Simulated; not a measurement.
# Magnetic order in a calculation of CaFe₂O₄

CaFe₂O₄, orthorhombic, space group Pnma (No. 62). Collinear spins, PBEsol+U. Red arrows stand for moments up, blue ones for moments down; the arrows' direction in space is only a way to draw them. Other atoms are drawn small. Thin lines mark a cell that repeats in the calculation.

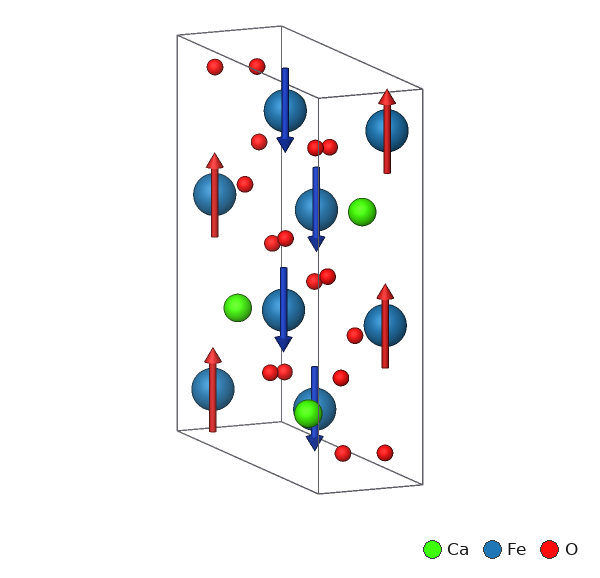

The Fe atoms carry 3.89 μB each, as the program attributes them to the atoms. Weaker moments, up to 0.30 μB on O, have no arrow. Counted once each, as many moments point up as down, so the order is antiferromagnetic. Seen from any one Fe atom, both Fe at 3.03 Å are parallel; both Fe at 3.08 Å are parallel; both Fe at 3.59 Å are antiparallel. One run doesn't tell whether another order has a lower energy.

Measured cost: 25 s on 16 threads of Arm Neoverse V2, shared host (SCF, PBEsol+U, spin-polarised, CaFe2O4, 28 atoms, k-mesh 4×8×2, cutoff 420 eV).
